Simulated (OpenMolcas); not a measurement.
**Fe⁴⁺: multiconfigurational calculation**

System: Fe⁴⁺, among 3 point charges of −1.5 e at 2.12 Å, trigonal planar (D3h), whose field is part of the energies.
Method: state-averaged SS-CASPT2, IPEA shift 0.25, imaginary shift 0.1 hartree, closed shells 3s 3p correlated, active space 4 electrons in the shell 3d, basis ANO-RCC-VTZP, DKH2 scalar Hamiltonian, spin-orbit coupling by RASSI with atomic mean-field integrals (OpenMolcas).

**Output (extracts)**
```
--- CASPT2 ---
Orbital specifications:
      -----------------------

      Symmetry species                           1
                                                 a
      Frozen orbitals                            5
      Inactive orbitals                          4
      Active orbitals                            5
      Secondary orbitals                        45
      Deleted orbitals                           0
      Number of basis functions                 59
Type of calculation                        SS-CASPT2
      Fock operator                              state-specific
      IPEA shift                                 0.25
      Real shift                                 0.00
      Imaginary shift                            0.10
      The input orbitals will be transformed to quasi-canonical
Reference energy:       -1272.0029846462
      E2 (Non-variational):      -0.3318605296
      Shift correction:          -0.0000496797
      E2 (Variational):          -0.3319102093
      Total energy:           -1272.3348948555
      Residual norm:              0.0000008303
      Reference weight:           0.96415
      Contributions to the CASPT2 correlation energy
      Active & Virtual Only:         -0.0407727130
      One Inactive Excited:          -0.1696046040
      Two Inactive Excited:          -0.1214832125
Reference energy:       -1272.0029846456
      E2 (Non-variational):      -0.3319116739
      Shift correction:          -0.0000497415
      E2 (Variational):          -0.3319614153
      Total energy:           -1272.3349460610
      Residual norm:              0.0000008308
      Reference weight:           0.96413
      Contributions to the CASPT2 correlation energy
      Active & Virtual Only:         -0.0407727124
      One Inactive Excited:          -0.1696557490
      Two Inactive Excited:          -0.1214832125
::    CASPT2 Root  1     Total energy:  -1272.33489486
::    CASPT2 Root  2     Total energy:  -1272.33494606
::    CASPT2 Root  3     Total energy:  -1272.31965829
::    CASPT2 Root  4     Total energy:  -1272.31965830
::    CASPT2 Root  5     Total energy:  -1272.31615355
--- CASPT2 ---
Orbital specifications:
      -----------------------

      Symmetry species                           1
                                                 a
      Frozen orbitals                            5
      Inactive orbitals                          4
      Active orbitals                            5
      Secondary orbitals                        45
      Deleted orbitals                           0
      Number of basis functions                 59
Type of calculation                        SS-CASPT2
      Fock operator                              state-specific
      IPEA shift                                 0.25
      Real shift                                 0.00
      Imaginary shift                            0.10
      The input orbitals will be transformed to quasi-canonical
Reference energy:       -1271.8763906649
      E2 (Non-variational):      -0.3405986454
      Shift correction:          -0.0000538452
      E2 (Variational):          -0.3406524906
      Total energy:           -1272.2170431555
      Residual norm:              0.0000006068
      Reference weight:           0.96265
      Contributions to the CASPT2 correlation energy
      Active & Virtual Only:         -0.0444306133
      One Inactive Excited:          -0.1795503161
      Two Inactive Excited:          -0.1166177159
Reference energy:       -1271.8763906649
      E2 (Non-variational):      -0.3405985193
      Shift correction:          -0.0000538447
      E2 (Variational):          -0.3406523641
      Total energy:           -1272.2170430290
      Residual norm:              0.0000006068
      Reference weight:           0.96265
      Contributions to the CASPT2 correlation energy
      Active & Virtual Only:         -0.0444305278
      One Inactive Excited:          -0.1795502798
      Two Inactive Excited:          -0.1166177118
::    CASPT2 Root  1     Total energy:  -1272.21704316
::    CASPT2 Root  2     Total energy:  -1272.21704303
::    CASPT2 Root  3     Total energy:  -1272.21579247
::    CASPT2 Root  4     Total energy:  -1272.21583317
::    CASPT2 Root  5     Total energy:  -1272.21682783
::    CASPT2 Root  6     Total energy:  -1272.21637915
::    CASPT2 Root  7     Total energy:  -1272.21637572
::    CASPT2 Root  8     Total energy:  -1272.21435755
::    CASPT2 Root  9     Total energy:  -1272.21436071
::    CASPT2 Root 10     Total energy:  -1272.20575525
::    CASPT2 Root 11     Total energy:  -1272.20575392
::    CASPT2 Root 12     Total energy:  -1272.21119332
::    CASPT2 Root 13     Total energy:  -1272.21011265
::    CASPT2 Root 14     Total energy:  -1272.21011268
::    CASPT2 Root 15     Total energy:  -1272.20696470
::    CASPT2 Root 16     Total energy:  -1272.20695512
::    CASPT2 Root 17     Total energy:  -1272.20449490
::    CASPT2 Root 18     Total energy:  -1272.20459116
::    CASPT2 Root 19     Total energy:  -1272.20027190
::    CASPT2 Root 20     Total energy:  -1272.19982377
::    CASPT2 Root 21     Total energy:  -1272.19982340
::    CASPT2 Root 22     Total energy:  -1272.19057588
::    CASPT2 Root 23     Total energy:  -1272.19012112
::    CASPT2 Root 24     Total energy:  -1272.19012107
::    CASPT2 Root 25     Total energy:  -1272.18754260
::    CASPT2 Root 26     Total energy:  -1272.18744043
::    CASPT2 Root 27     Total energy:  -1272.18719862
::    CASPT2 Root 28     Total energy:  -1272.18731034
::    CASPT2 Root 29     Total energy:  -1272.18497824
::    CASPT2 Root 30     Total energy:  -1272.18496714
--- CASPT2 ---
Orbital specifications:
      -----------------------

      Symmetry species                           1
                                                 a
      Frozen orbitals                            5
      Inactive orbitals                          4
      Active orbitals                            5
      Secondary orbitals                        45
      Deleted orbitals                           0
      Number of basis functions                 59
Type of calculation                        SS-CASPT2
      Fock operator                              state-specific
      IPEA shift                                 0.25
      Real shift                                 0.00
      Imaginary shift                            0.10
      The input orbitals will be transformed to quasi-canonical
Reference energy:       -1271.8197286165
      E2 (Non-variational):      -0.3428346203
      Shift correction:          -0.0000533875
      E2 (Variational):          -0.3428880079
      Total energy:           -1272.1626166244
      Residual norm:              0.0000003220
      Reference weight:           0.96262
      Contributions to the CASPT2 correlation energy
      Active & Virtual Only:         -0.0449486220
      One Inactive Excited:          -0.1853070940
      Two Inactive Excited:          -0.1125789044
Reference energy:       -1271.8190830237
      E2 (Non-variational):      -0.3431022944
      Shift correction:          -0.0000533366
      E2 (Variational):          -0.3431556310
      Total energy:           -1272.1622386547
      Residual norm:              0.0000003148
      Reference weight:           0.96258
      Contributions to the CASPT2 correlation energy
      Active & Virtual Only:         -0.0449039728
      One Inactive Excited:          -0.1854380403
      Two Inactive Excited:          -0.1127602813
::    CASPT2 Root  1     Total energy:  -1272.16261662
::    CASPT2 Root  2     Total energy:  -1272.16223865
::    CASPT2 Root  3     Total energy:  -1272.16223908
::    CASPT2 Root  4     Total energy:  -1272.16000877
::    CASPT2 Root  5     Total energy:  -1272.16009093
::    CASPT2 Root  6     Total energy:  -1272.16020161
::    CASPT2 Root  7     Total energy:  -1272.16019394
::    CASPT2 Root  8     Total energy:  -1272.15841881
::    CASPT2 Root  9     Total energy:  -1272.15849882
::    CASPT2 Root 10     Total energy:  -1272.14982816
::    CASPT2 Root 11     Total energy:  -1272.14983922
::    CASPT2 Root 12     Total energy:  -1272.15171668
::    CASPT2 Root 13     Total energy:  -1272.15150364
::    CASPT2 Root 14     Total energy:  -1272.15893887
::    CASPT2 Root 15     Total energy:  -1272.15893519
::    CASPT2 Root 16     Total energy:  -1272.14462689
::    CASPT2 Root 17     Total energy:  -1272.14487826
::    CASPT2 Root 18     Total energy:  -1272.15516594
::    CASPT2 Root 19     Total energy:  -1272.15503482
::    CASPT2 Root 20     Total energy:  -1272.15626470
::    CASPT2 Root 21     Total energy:  -1272.15626466
::    CASPT2 Root 22     Total energy:  -1272.15585158
::    CASPT2 Root 23     Total energy:  -1272.14293288
::    CASPT2 Root 24     Total energy:  -1272.11375230
::    CASPT2 Root 25     Total energy:  -1272.11375221
::    CASPT2 Root 26     Total energy:  -1272.11650966
::    CASPT2 Root 27     Total energy:  -1272.11180658
::    CASPT2 Root 28     Total energy:  -1272.11200522
::    CASPT2 Root 29     Total energy:  -1272.09202139
::    CASPT2 Root 30     Total energy:  -1272.08707844
```

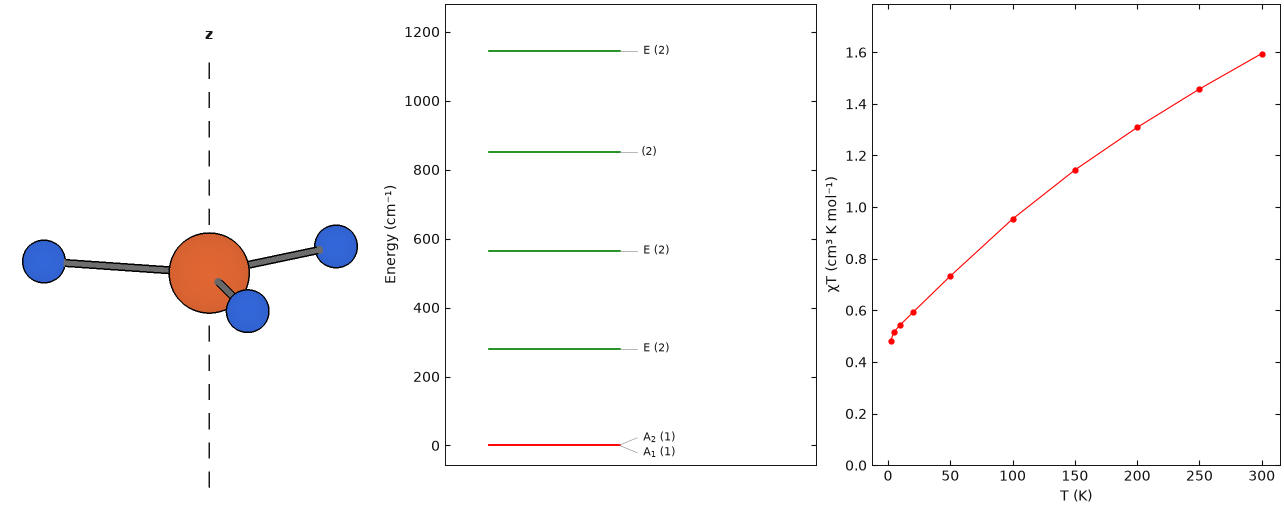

Figure 1. Fe⁴⁺ (3d⁴) among 3 point charges of −1.5 e at 2.12 Å, arranged as: trigonal planar (D3h), with its levels and susceptibility. Labels give the representation in O, Td, D4 or D3 as the site allows (double group for half-integer spin) where it could be assigned and, in brackets, the degeneracy; spin-free states, where drawn, share the zero of the spin-orbit levels. Powder susceptibility by Van Vleck's formula. The ground level is A₁, non-degenerate, 100 % from states of spin multiplicity 5. The next level lies only 1.2 cm⁻¹ higher, so the two form a quasi-doublet; the first real gap is 281 cm⁻¹. χT is 0.481 cm³ K mol⁻¹ at 2 K and 1.59 at 300 K, an effective moment of 3.57 μB.

**The input**
```
&GATEWAY
Coord
1

Fe 0.0 0.0 0.0
Basis=ANO-RCC-VTZP
Group=NoSym
NoMove
AngMom=0.0 0.0 0.0
AMFI
XField
3 Angstrom 0
2.120000 0.000000 0.000000 -1.500000
-1.060000 1.835974 0.000000 -1.500000
-1.060000 -1.835974 0.000000 -1.500000
&SEWARD
&RASSCF
FileOrb=start.orb
Symmetry=1
Spin=5
nActEl=4 0 0
Inactive=9
Ras2=5
CIRoot=5 5 1
SDav=5
CIMx=300
Iter=120 100
PrWF=0.3
OrbListing=Nothing
MaxOrb=0
>>> COPY $Project.JobIph JOB001
&RASSCF
FileOrb=start.orb
Symmetry=1
Spin=3
nActEl=4 0 0
Inactive=9
Ras2=5
CIRoot=45 45 1
SDav=45
CIMx=300
Iter=120 100
PrWF=0.3
OrbListing=Nothing
MaxOrb=0
>>> COPY $Project.JobIph JOB002
&RASSCF
FileOrb=start.orb
Symmetry=1
Spin=1
nActEl=4 0 0
Inactive=9
Ras2=5
CIRoot=50 50 1
SDav=50
CIMx=300
Iter=120 100
PrWF=0.3
OrbListing=Nothing
MaxOrb=0
>>> COPY $Project.JobIph JOB003
&RASSI
NrOfJobIphs=3 5 45 50
1 2 3 4 5
1 2 3 4 5 6 7 8 9 10 11 12 13 14 15 16 17 18 19 20 21 22 23 24 25 26 27
28 29 30 31 32 33 34 35 36 37 38 39 40 41 42 43 44 45
1 2 3 4 5 6 7 8 9 10 11 12 13 14 15 16 17 18 19 20 21 22 23 24 25 26 27
28 29 30 31 32 33 34 35 36 37 38 39 40 41 42 43 44 45 46 47 48 49 50
IphNames
JOB001
JOB002
JOB003
EJob
SpinOrbit
DIPRint=1.0
SOCoupling=1000.0
Subsets=2
Property=9
'ANGMOM' 1 'ANGMOM' 2 'ANGMOM' 3 'MLTPL  1' 1 'MLTPL  1' 2 'MLTPL  1' 3
'AMFI' 1 'AMFI' 2 'AMFI' 3
SOProperty=3
'ANGMOM' 1 'ANGMOM' 2 'ANGMOM' 3
>>> COPY JOB001 $Project.JobIph
&CASPT2
Multistate=5 1 2 3 4 5
NoMult
Frozen=5
IPEA=0.25
Imaginary=0.1
MaxIter=60
WThr=0.0 0.3 0.05
PrWF=0.5
NoMix
>>> COPY JOB002 $Project.JobIph
&CASPT2
Multistate=45 1 2 3 4 5 6 7 8 9 10 11 12 13 14 15 16 17 18 19 20 21 22
23 24 25 26 27 28 29 30 31 32 33 34 35 36 37 38 39 40 41 42 43 44 45
NoMult
Frozen=5
IPEA=0.25
Imaginary=0.1
MaxIter=60
WThr=0.0 0.3 0.05
PrWF=0.5
NoMix
>>> COPY JOB003 $Project.JobIph
&CASPT2
Multistate=50 1 2 3 4 5 6 7 8 9 10 11 12 13 14 15 16 17 18 19 20 21 22
23 24 25 26 27 28 29 30 31 32 33 34 35 36 37 38 39 40 41 42 43 44 45 46
47 48 49 50
NoMult
Frozen=5
IPEA=0.25
Imaginary=0.1
MaxIter=60
WThr=0.0 0.3 0.05
PrWF=0.5
NoMix
```

The file start.orb holds starting orbitals from an earlier step. A driver script formed the levels outside the program, from RASSI's spin-orbit matrix and the CASPT2 energies (for multi-state variants, the effective Hamiltonian), averaged over the components of each term or state. The log and the time are those of the CASPT2 step.

Run as:
```bash
OMP_NUM_THREADS=1 MOLCAS_MEM=1689 MOLCAS_PROJECT=a pymolcas a.inp > a.log  # once for each step of the input, in one work folder
```

**Key numbers**

```tsv
quantity	value
outcome	converged
energy of the lowest spin-free term	−1272.33492 hartree
energy of the lowest spin-orbit level	−1272.33777 hartree
CASPT2 correlation energy	−0.3319 hartree
largest spread among components of a term	56.4 cm⁻¹
lowest reference weight	0.951
hardware	1 thread of Arm Neoverse V1, 24 GiB of memory available, shared host
wall time	21 s
```

**Remarks**

The components of ¹E, which symmetry makes degenerate, are split by 56 cm⁻¹ in CASPT2, and those of 2 more by over 50 cm⁻¹. This is an artefact; the levels of such states rest on averages and are uncertain by about as much. Limits: point charges lack covalency, field too small at true ligand charges; small active space favours high spin, ground spin may be wrong.
